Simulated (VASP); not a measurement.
**MgNi3C: magnetic orders**

Wanted: the lowest of several collinear orders of MgNi3C. The start is a cell from a database of measured crystal structures.

Main program and level: VASP 6.6.1; PBEsol, DFT+U (Ni d 2 eV), spin-polarised, from parallel moments; plane waves and PAW (Ni, Mg, C), in the first sound run; inputs show where later runs differ.

## Step 1: The structure

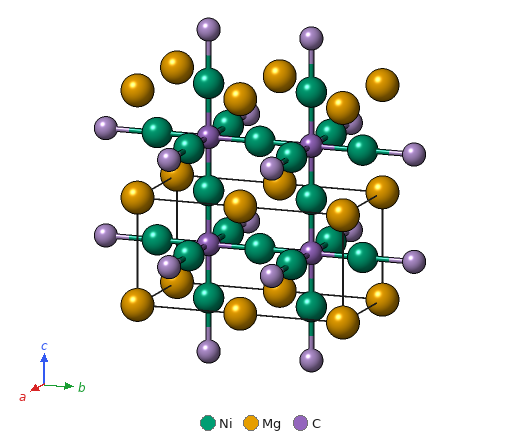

The cell as given, slightly off an axis (nickel teal, magnesium orange, carbon purple). 1×1×2 cells are drawn. Some periodic images of atoms are drawn too.

As a file:

```cif
data_structure
_symmetry_space_group_name_H-M 'P 1'
_symmetry_Int_Tables_number 1
_cell_length_a 3.8089
_cell_length_b 7.6178
_cell_length_c 3.8089
_cell_angle_alpha 90.000
_cell_angle_beta 90.000
_cell_angle_gamma 90.000
_cell_volume 110.52
loop_
_atom_site_label
_atom_site_type_symbol
_atom_site_fract_x
_atom_site_fract_y
_atom_site_fract_z
_atom_site_occupancy
Ni1 Ni 0.50000 0.25000 0.00000 1
Ni2 Ni 0.50000 0.75000 0.00000 1
Ni3 Ni 0.50000 0.00000 0.50000 1
Ni4 Ni 0.50000 0.50000 0.50000 1
Ni5 Ni 0.00000 0.25000 0.50000 1
Ni6 Ni 0.00000 0.75000 0.50000 1
Mg7 Mg 0.00000 0.00000 0.00000 1
Mg8 Mg 0.00000 0.50000 0.00000 1
C9 C 0.50000 0.25000 0.50000 1
C10 C 0.50000 0.75000 0.50000 1
```

## Step 2: Magnetic order, start order fm, signs ++++++

Each run starts from other signs of the moments at the same geometry and cutoff; gentle mixing helps it keep them. Any wave vector in a name is a fraction of the reciprocal vectors of the first cell as typed.

INCAR

```
SYSTEM = MgNi3C
PREC = Accurate
ENCUT = 480
EDIFF = 1E-06
NELM = 150
ISMEAR = 0
SIGMA = 0.05
LREAL = .FALSE.
ALGO = Normal
GGA = PS
NBANDS = 56
ISPIN = 2
MAGMOM = 1 1 1 1 1 1 0 0 0 0
LDAU = .TRUE.
LDAUTYPE = 2
LDAUL = 2 -1 -1
LDAUU = 2 0 0
LDAUJ = 0 0 0
LDAUPRINT = 1
LASPH = .TRUE.
LMAXMIX = 4
LORBIT = 11
LWAVE = .FALSE.
LCHARG = .TRUE.
KPAR = 2
AMIX = 0.2
BMIX = 1E-04
AMIX_MAG = 0.8
BMIX_MAG = 1E-04
```

POSCAR

```
MgNi3C
1.0
    3.8089000000      0.0000000000      0.0000000000
    0.0000000000      7.6178000000      0.0000000000
    0.0000000000      0.0000000000      3.8089000000
Ni Mg C
6 2 2
Direct
    0.5000000000      0.2500000000      0.0000000000
    0.5000000000      0.7500000000      0.0000000000
    0.5000000000      0.0000000000      0.5000000000
    0.5000000000      0.5000000000      0.5000000000
    0.0000000000      0.2500000000      0.5000000000
    0.0000000000      0.7500000000      0.5000000000
    0.0000000000      0.0000000000      0.0000000000
    0.0000000000      0.5000000000      0.0000000000
    0.5000000000      0.2500000000      0.5000000000
    0.5000000000      0.7500000000      0.5000000000
```

KPOINTS

```
Automatic mesh
0
Gamma
5 3 5
0 0 0
```

PAW data sets: Ni, Mg and C (PBE family, release 64).

On the command line:

```bash
$ mpirun -np 2 vasp_std
```

Output:

```text
[banner, memory and clock lines left out]
running    2 mpi-ranks, on    1 nodes
 distrk:  each k-point on    1 cores,    2 groups
 distr:  one band on    1 cores,    1 groups

 POSCAR found type information on POSCAR NiMgC
 POSCAR found :  3 types and      10 ions
|                                                                             |
|               ----> ADVICE to this user running VASP <----                  |
|                                                                             |
|     You enforced a specific xc type in the INCAR file but a different       |
|     [... a line on the potential file left out ...]
|     I HOPE YOU KNOW WHAT YOU ARE DOING!                                     |
|                                                                             |

 LDA part: xc-table for (Slater+PW92), standard interpolation
 POSCAR, INCAR and KPOINTS ok, starting setup
 FFT: planning ... GRIDC
 FFT: planning ... GRID_SOFT
 FFT: planning ... GRID
 WAVECAR not read
 entering main loop
       N       E                     dE             d eps       ncg     rms          rms(c)
DAV:   1     0.545707292363E+03    0.54571E+03   -0.28898E+04  2728   0.154E+03
DAV:   2     0.596693137938E+01   -0.53974E+03   -0.50004E+03  2688   0.342E+02
DAV:   3    -0.605202648746E+02   -0.66487E+02   -0.61866E+02  3048   0.138E+02
DAV:   4    -0.634969182105E+02   -0.29767E+01   -0.29455E+01  2960   0.290E+01
DAV:   5    -0.635553044742E+02   -0.58386E-01   -0.58372E-01  2984   0.375E+00    0.338E+01
DAV:   6    -0.538481810736E+02    0.97071E+01   -0.23577E+01  3384   0.610E+01    0.146E+01
DAV:   7    -0.538411394166E+02    0.70417E-02   -0.41230E+00  3016   0.144E+01    0.106E+01
DAV:   8    -0.538193905555E+02    0.21749E-01   -0.27665E-01  3512   0.637E+00    0.647E+00
DAV:   9    -0.540138628714E+02   -0.19447E+00   -0.10968E+00  3336   0.185E+01    0.710E+00
DAV:  10    -0.537359160266E+02    0.27795E+00   -0.61492E-01  3408   0.140E+01    0.788E-01
DAV:  11    -0.537441908629E+02   -0.82748E-02   -0.66784E-02  2944   0.152E+00    0.488E-01
DAV:  12    -0.537450032633E+02   -0.81240E-03   -0.22022E-03  3632   0.316E-01    0.293E-01
DAV:  13    -0.537451353626E+02   -0.13210E-03   -0.57613E-04  3536   0.269E-01    0.144E-01
DAV:  14    -0.537452297736E+02   -0.94411E-04   -0.38184E-04  3640   0.182E-01    0.426E-02
DAV:  15    -0.537452536770E+02   -0.23903E-04   -0.12930E-04  2936   0.953E-02    0.259E-02
DAV:  16    -0.537452590122E+02   -0.53352E-05   -0.16679E-05  3552   0.375E-02    0.159E-02
DAV:  17    -0.537452616890E+02   -0.26768E-05   -0.51306E-06  2576   0.181E-02    0.149E-02
DAV:  18    -0.537452662088E+02   -0.45198E-05   -0.31443E-06  1640   0.196E-02    0.175E-02
DAV:  19    -0.537452606992E+02    0.55096E-05   -0.44401E-06  2128   0.304E-02    0.122E-02
DAV:  20    -0.537452566449E+02    0.40543E-05   -0.98215E-06  2800   0.468E-02    0.947E-03
DAV:  21    -0.537452588539E+02   -0.22090E-05   -0.50640E-06  2120   0.233E-02    0.834E-03
DAV:  22    -0.537452614172E+02   -0.25633E-05   -0.84015E-06  1880   0.326E-02    0.606E-03
DAV:  23    -0.537452628903E+02   -0.14731E-05   -0.32287E-06  1928   0.152E-02    0.628E-03
DAV:  24    -0.537452632338E+02   -0.34355E-06   -0.14150E-06  1824   0.698E-03
   1 F= -.53745263E+02 E0= -.53738679E+02  d E =-.131691E-01  mag=    -0.0106
```

It took 92 s on 2 MPI ranks of AMD EPYC 7R43, shared host; peak memory 0.52 GiB.

The logs omit lines about the potential files and the build; timing stands in the text.

Parts of OUTCAR (step 2):

```text
ion  position               nearest neighbor table
   1  0.500  0.250  0.000-   9 1.90   9 1.90   5 2.69   7 2.69   8 2.69   3 2.69   3 2.69   4 2.69
                             5 2.69   4 2.69   5 2.69   7 2.69   8 2.69   5 2.69
   2  0.500  0.750  0.000-  10 1.90  10 1.90   6 2.69   7 2.69   8 2.69   3 2.69   3 2.69   4 2.69
                             6 2.69   4 2.69   6 2.69   7 2.69   8 2.69   6 2.69
   3  0.500  0.000  0.500-   9 1.90  10 1.90   5 2.69   6 2.69   7 2.69   1 2.69   2 2.69   1 2.69
                             2 2.69   7 2.69   5 2.69   6 2.69   7 2.69   7 2.69
   4  0.500  0.500  0.500-   9 1.90  10 1.90   5 2.69   6 2.69   8 2.69   1 2.69   2 2.69   1 2.69
                             2 2.69   8 2.69   5 2.69   6 2.69   8 2.69   8 2.69
   5  0.000  0.250  0.500-   9 1.90   9 1.90   4 2.69   7 2.69   8 2.69   1 2.69   1 2.69   7 2.69
                             8 2.69   1 2.69   3 2.69   4 2.69   3 2.69   1 2.69
   6  0.000  0.750  0.500-  10 1.90  10 1.90   4 2.69   7 2.69   8 2.69   2 2.69   2 2.69   7 2.69
                             8 2.69   2 2.69   3 2.69   4 2.69   3 2.69   2 2.69
   7  0.000  0.000  0.000-   1 2.69   2 2.69   3 2.69   5 2.69   6 2.69   3 2.69   5 2.69   6 2.69
                             1 2.69   2 2.69   3 2.69   3 2.69
   8  0.000  0.500  0.000-   1 2.69   2 2.69   4 2.69   5 2.69   6 2.69   4 2.69   5 2.69   6 2.69
                             1 2.69   2 2.69   4 2.69   4 2.69
   9  0.500  0.250  0.500-   1 1.90   3 1.90   4 1.90   5 1.90   1 1.90   5 1.90
  10  0.500  0.750  0.500-   2 1.90   3 1.90   4 1.90   6 1.90   2 1.90   6 1.90

  LATTYP: Found a simple tetragonal cell.
 ALAT       =     3.8089000000
 C/A-ratio  =     2.0000000000

 Subroutine GETGRP returns: Found 16 space group operations
 (whereof 16 operations were pure point group operations)

The static configuration has the point symmetry D_4h.

 Found     12 irreducible k-points:

   k-points           NKPTS =     12   k-points in BZ     NKDIM =     12   number of bands    NBANDS=     56

   dimension x,y,z NGX =    28 NGY =   54 NGZ =   28
   dimension x,y,z NGXF=    56 NGYF=  108 NGZF=   56

   ENCUT  =  480.0 eV  35.28 Ry    5.94 a.u.   6.80 13.61  6.80*2*pi/ulx,y,z

   NELECT =      72.0000    total number of electrons

 k-points in reciprocal lattice and weights: Automatic mesh
   0.00000000  0.00000000  0.00000000       0.013
   0.20000000  0.00000000  0.00000000       0.053
   0.40000000  0.00000000  0.00000000       0.053
   0.00000000  0.33333333  0.00000000       0.027
   0.20000000  0.33333333  0.00000000       0.107
   0.40000000  0.33333333  0.00000000       0.107
   0.20000000  0.00000000  0.20000000       0.053
   0.40000000  0.00000000  0.20000000       0.107
   0.20000000  0.33333333  0.20000000       0.107
   0.40000000  0.33333333  0.20000000       0.213
   0.40000000  0.00000000  0.40000000       0.053
   0.40000000  0.33333333  0.40000000       0.107

atom =   1  type =  1  l = 2

 onsite density matrix

spin component  1

  0.9018  0.0000 -0.0000 -0.0000 -0.0000
  0.0000  0.8315  0.0000  0.0000 -0.0000
 -0.0000  0.0000  0.8175  0.0000 -0.0003
 -0.0000  0.0000  0.0000  0.8462 -0.0000
 -0.0000 -0.0000 -0.0003 -0.0000  0.8940

spin component  2

  0.9016  0.0000 -0.0000 -0.0000 -0.0000
  0.0000  0.8345  0.0000  0.0000 -0.0000
 -0.0000  0.0000  0.8174  0.0000  0.0001
 -0.0000  0.0000  0.0000  0.8416 -0.0000
 -0.0000 -0.0000  0.0001 -0.0000  0.8939

 occupancies and eigenvectors

  o =  0.8174  v =  0.0000  0.0000  0.0000  0.0000  0.0000  0.0000  0.0000  1.0000 -0.0000 -0.0017      0.0000  0.0000  0.0000  0.0000  0.0000  0.0000  0.0000  0.0000  0.0000  0.0000
  o =  0.8175  v =  0.0000 -0.0000  1.0000  0.0000  0.0042  0.0000  0.0000  0.0000  0.0000  0.0000      0.0000  0.0000  0.0000  0.0000  0.0000  0.0000  0.0000  0.0000  0.0000  0.0000
  o =  0.8315  v =  0.0000 -1.0000 -0.0000  0.0000  0.0000  0.0000  0.0000  0.0000  0.0000  0.0000      0.0000  0.0000  0.0000  0.0000  0.0000  0.0000  0.0000  0.0000  0.0000  0.0000
  o =  0.8345  v =  0.0000  0.0000  0.0000  0.0000  0.0000  0.0000 -1.0000  0.0000  0.0000 -0.0000      0.0000  0.0000  0.0000  0.0000  0.0000  0.0000  0.0000  0.0000  0.0000  0.0000
  o =  0.8416  v =  0.0000  0.0000  0.0000  0.0000  0.0000  0.0000  0.0000  0.0000  1.0000 -0.0000      0.0000  0.0000  0.0000  0.0000  0.0000  0.0000  0.0000  0.0000  0.0000  0.0000
  o =  0.8462  v =  0.0000 -0.0000  0.0000 -1.0000  0.0000  0.0000  0.0000  0.0000  0.0000  0.0000      0.0000  0.0000  0.0000  0.0000  0.0000  0.0000  0.0000  0.0000  0.0000  0.0000
  o =  0.8939  v =  0.0000  0.0000  0.0000  0.0000  0.0000  0.0000 -0.0000  0.0017  0.0000  1.0000      0.0000  0.0000  0.0000  0.0000  0.0000  0.0000  0.0000  0.0000  0.0000  0.0000
  o =  0.8940  v =  0.0000  0.0000 -0.0042  0.0000  1.0000  0.0000  0.0000  0.0000  0.0000  0.0000      0.0000  0.0000  0.0000  0.0000  0.0000  0.0000  0.0000  0.0000  0.0000  0.0000
  o =  0.9016  v =  0.0000  0.0000  0.0000  0.0000  0.0000  1.0000  0.0000  0.0000  0.0000  0.0000      0.0000  0.0000  0.0000  0.0000  0.0000  0.0000  0.0000  0.0000  0.0000  0.0000
  o =  0.9018  v =  1.0000  0.0000  0.0000  0.0000  0.0000  0.0000  0.0000  0.0000  0.0000  0.0000      0.0000  0.0000  0.0000  0.0000  0.0000  0.0000  0.0000  0.0000  0.0000  0.0000

atom =   2  type =  1  l = 2

 onsite density matrix

spin component  1

  0.9018  0.0000 -0.0000  0.0000 -0.0000
  0.0000  0.8315  0.0000  0.0000  0.0000
 -0.0000  0.0000  0.8175  0.0000 -0.0003
  0.0000  0.0000  0.0000  0.8462  0.0000
 -0.0000  0.0000 -0.0003  0.0000  0.8940

spin component  2

  0.9016  0.0000 -0.0000  0.0000 -0.0000
  0.0000  0.8345  0.0000  0.0000  0.0000
 -0.0000  0.0000  0.8174  0.0000  0.0001
  0.0000  0.0000  0.0000  0.8416  0.0000
 -0.0000  0.0000  0.0001  0.0000  0.8939

 occupancies and eigenvectors

  o =  0.8174  v =  0.0000  0.0000  0.0000  0.0000  0.0000  0.0000  0.0000 -1.0000  0.0000  0.0017      0.0000  0.0000  0.0000  0.0000  0.0000  0.0000  0.0000  0.0000  0.0000  0.0000
  o =  0.8175  v =  0.0000  0.0000 -1.0000  0.0000 -0.0042  0.0000  0.0000  0.0000  0.0000  0.0000      0.0000  0.0000  0.0000  0.0000  0.0000  0.0000  0.0000  0.0000  0.0000  0.0000
  o =  0.8315  v =  0.0000 -1.0000 -0.0000  0.0000  0.0000  0.0000  0.0000  0.0000  0.0000  0.0000      0.0000  0.0000  0.0000  0.0000  0.0000  0.0000  0.0000  0.0000  0.0000  0.0000
  o =  0.8345  v =  0.0000  0.0000  0.0000  0.0000  0.0000  0.0000 -1.0000 -0.0000  0.0000 -0.0000      0.0000  0.0000  0.0000  0.0000  0.0000  0.0000  0.0000  0.0000  0.0000  0.0000
[...]
occupancies and eigenvectors

  o =  0.8174  v =  0.0000  0.0000  0.0000  0.0000  0.0000  0.0000 -0.0000 -0.5015 -0.0000  0.8652      0.0000  0.0000  0.0000  0.0000  0.0000  0.0000  0.0000  0.0000  0.0000  0.0000
  o =  0.8175  v =  0.0000  0.0000 -0.4963 -0.0000  0.8681  0.0000  0.0000  0.0000  0.0000  0.0000      0.0000  0.0000  0.0000  0.0000  0.0000  0.0000  0.0000  0.0000  0.0000  0.0000
  o =  0.8315  v =  1.0000  0.0000  0.0000  0.0000  0.0000  0.0000  0.0000  0.0000  0.0000  0.0000      0.0000  0.0000  0.0000  0.0000  0.0000  0.0000  0.0000  0.0000  0.0000  0.0000
  o =  0.8345  v =  0.0000  0.0000  0.0000  0.0000  0.0000  1.0000  0.0000  0.0000  0.0000  0.0000      0.0000  0.0000  0.0000  0.0000  0.0000  0.0000  0.0000  0.0000  0.0000  0.0000
  o =  0.8416  v =  0.0000  0.0000  0.0000  0.0000  0.0000  0.0000  0.0000 -0.0000  1.0000  0.0000      0.0000  0.0000  0.0000  0.0000  0.0000  0.0000  0.0000  0.0000  0.0000  0.0000
  o =  0.8462  v =  0.0000 -0.0000 -0.0000  1.0000  0.0000  0.0000  0.0000  0.0000  0.0000  0.0000      0.0000  0.0000  0.0000  0.0000  0.0000  0.0000  0.0000  0.0000  0.0000  0.0000
  o =  0.8939  v =  0.0000  0.0000  0.0000  0.0000  0.0000  0.0000 -0.0000  0.8652  0.0000  0.5015      0.0000  0.0000  0.0000  0.0000  0.0000  0.0000  0.0000  0.0000  0.0000  0.0000
  o =  0.8940  v =  0.0000  0.0000  0.8681 -0.0000  0.4963  0.0000  0.0000  0.0000  0.0000  0.0000      0.0000  0.0000  0.0000  0.0000  0.0000  0.0000  0.0000  0.0000  0.0000  0.0000
  o =  0.9016  v =  0.0000  0.0000  0.0000  0.0000  0.0000  0.0000  1.0000  0.0000 -0.0000  0.0000      0.0000  0.0000  0.0000  0.0000  0.0000  0.0000  0.0000  0.0000  0.0000  0.0000
  o =  0.9018  v =  0.0000  1.0000 -0.0000  0.0000 -0.0000  0.0000  0.0000  0.0000  0.0000  0.0000      0.0000  0.0000  0.0000  0.0000  0.0000  0.0000  0.0000  0.0000  0.0000  0.0000

 average (electrostatic) potential at core
       1 -83.2187       2 -83.2187       3 -83.2060       4 -83.2060       5 -83.2187
       6 -83.2187       7 -33.1397       8 -33.1397       9 -48.1394      10 -48.1394

 E-fermi :   7.2906

 spin component 1
 k-point     1 :       0.0000    0.0000    0.0000
  band No.  band energies     occupation
    ...
     32       6.4968      1.00000
     33       6.4976      1.00000
     34       6.5121      1.00000
     35       6.5121      1.00000
     36       6.6852      1.00000
     37       7.5288      0.00000
     38       7.5288      0.00000
     39      10.5865      0.00000
     40      10.7668      0.00000
     41      11.5165      0.00000
    ...

 k-point     2 :       0.2000    0.0000    0.0000
  band No.  band energies     occupation
    ...
     32       6.2188      1.00000
     33       6.5124      1.00000
     34       6.5546      1.00000
     35       6.8154      1.00000
     36       6.8248      1.00000
     37       7.3624      0.02112
     38       7.9507      0.00000
     39       9.8848      0.00000
     40      10.8274      0.00000
     41      11.4748      0.00000
    ...

 k-point     3 :       0.4000    0.0000    0.0000
  band No.  band energies     occupation
    ...
     31       6.1009      1.00000
     32       6.2416      1.00000
     33       6.5021      1.00000
     34       6.5128      1.00000
     35       7.1944      0.99673
     36       7.4037      0.00069
     37       7.4068      0.00051
     38       7.7692      0.00000
     39       8.5486      0.00000
     40      10.7930      0.00000
    ...

 k-point     4 :       0.0000    0.3333    0.0000
  band No.  band energies     occupation
    ...
     34       6.5932      1.00000
     35       6.7386      1.00000
     36       6.7386      1.00000
     37       7.2503      0.87244
     38       7.2503      0.87244
     39      10.7833      0.00000
     40      10.8423      0.00000
     41      11.4417      0.00000
     42      11.6362      0.00000
     43      12.5943      0.00000
    ...

 k-point     5 :       0.2000    0.3333    0.0000
  band No.  band energies     occupation
    ...
     33       6.3688      1.00000
     34       6.4600      1.00000
     35       6.9998      1.00000
     36       7.1482      0.99997
     37       7.2118      0.98707
     38       7.6803      0.00000
     39      10.2292      0.00000
     40      10.9195      0.00000
     41      11.3427      0.00000
     42      11.4214      0.00000
    ...

 k-point     6 :       0.4000    0.3333    0.0000
  band No.  band energies     occupation
    ...
     31       6.0696      1.00000
     32       6.2091      1.00000
     33       6.2186      1.00000
     34       6.3018      1.00000
     35       7.1913      0.99750
     36       7.3183      0.21608
     37       7.7298      0.00000
     38       8.2775      0.00000
     39       8.6494      0.00000
     40      10.3898      0.00000
    ...

  Total       -5.8535202     -5.9864334     -5.8535202      0.0000000     -0.0000000      0.0000000
  in kB      -84.8592124    -86.7860722    -84.8592124      0.0000000     -0.0000000      0.0000000
  external PRESSURE =     -85.5014990 kB  Pullay stress =       0.0000000 kB

  energy-cutoff  :      480.00
  volume of cell :      110.52
      direct lattice vectors                 reciprocal lattice vectors
     3.808900000  0.000000000  0.000000000     0.262542991  0.000000000  0.000000000
     0.000000000  7.617800000  0.000000000     0.000000000  0.131271496  0.000000000
     0.000000000  0.000000000  3.808900000     0.000000000  0.000000000  0.262542991

 POSITION                                       TOTAL-FORCE (eV/Angst)
 -----------------------------------------------------------------------------------
      1.90445      1.90445      0.00000        -0.000000     -0.000000     -0.000000
      1.90445      5.71335      0.00000        -0.000000     -0.000000     -0.000000
      1.90445      0.00000      1.90445        -0.000000      0.000000      0.000000
      1.90445      3.80890      1.90445        -0.000000      0.000000      0.000000
      0.00000      1.90445      1.90445        -0.000000     -0.000000     -0.000000
      0.00000      5.71335      1.90445        -0.000000     -0.000000     -0.000000
      0.00000      0.00000      0.00000        -0.000000      0.000000     -0.000000
      0.00000      3.80890      0.00000        -0.000000      0.000000     -0.000000
      1.90445      1.90445      1.90445         0.000000      0.000000      0.000000
      1.90445      5.71335      1.90445         0.000000      0.000000      0.000000
 -----------------------------------------------------------------------------------
    total drift:                                0.000000      0.000000      0.000000

  FREE ENERGIE OF THE ION-ELECTRON SYSTEM (eV)
  ---------------------------------------------------
  free  energy   TOTEN  =       -53.7452632338 eV

  energy  without entropy=      -53.7320941555  energy(sigma->0) =      -53.73867869

 total charge
# of ion       s       p       d       tot
------------------------------------------
    1        0.465   0.557   8.547   9.569
    2        0.465   0.557   8.547   9.569
    3        0.460   0.555   8.554   9.569
    4        0.460   0.555   8.554   9.569
    5        0.465   0.557   8.547   9.569
    6        0.465   0.557   8.547   9.569
    7        0.188   0.164   0.034   0.386
    8        0.188   0.164   0.034   0.386
    9        0.871   1.492   0.000   2.363
   10        0.871   1.492   0.000   2.363
--------------------------------------------------
tot          4.900   6.649  51.365  62.914

 magnetization (x)
# of ion       s       p       d       tot
------------------------------------------
    1        0.000  -0.000   0.002   0.002
    2        0.000  -0.000   0.002   0.002
    3       -0.000   0.000  -0.008  -0.009
    4       -0.000   0.000  -0.008  -0.009
    5        0.000  -0.000   0.002   0.002
    6        0.000  -0.000   0.002   0.002
    7        0.000   0.000   0.000   0.000
    8        0.000   0.000   0.000   0.000
    9       -0.000  -0.001   0.000  -0.001
   10       -0.000  -0.001   0.000  -0.001
--------------------------------------------------
tot          0.000  -0.002  -0.008  -0.010

[... 6 further parts left out ...]
```

The k-mesh is coarse for a metal. A U on the itinerant d states of such a compound is hard to justify; it moves the bands at the Fermi level. The PAW data sets were made with PBE, which is usual practice but a small mismatch for other functionals.

Numbers from this step:

```yaml
electronic_cycles: 24
electrons: 72
free_energy_toten: -53.7453 eV
energy_at_zero_smearing: -53.7387 eV
fermi_energy: 7.291 eV
moment_of_the_cell_from_the_last_line_of_the_log: -0.01 μB
metallic: yes
```

Spin moment in the PAW sphere by atom:

```csv
atom,spin moment in the PAW sphere (μB)
Ni1,0.0020
Ni2,0.0020
Ni3,-0.0090
Ni4,-0.0090
Ni5,0.0020
Ni6,0.0020
Mg7,0.0000
Mg8,0.0000
C9,-0.0010
C10,-0.0010
```

[end of part 1 of 5]

[Lines on the potential files, build, host, timing and source positions are cut from VASP's logs without a mark.]

[Logs are printed without paths, hosts, clocks, repeated set-up lines and the standing remarks that a program may print on its own settings, such as how far it seeks lower states.]

[Hosts, paths, dates, database ids (printed as entryN), source tags and the programs' standing remarks are cut or masked in the printed files.]

[Runs that stopped without an error message from VASP are left out.]

[In band tables of VASP the shares of atoms and orbitals are scaled to a sum of 1 inside the atoms' spheres.]
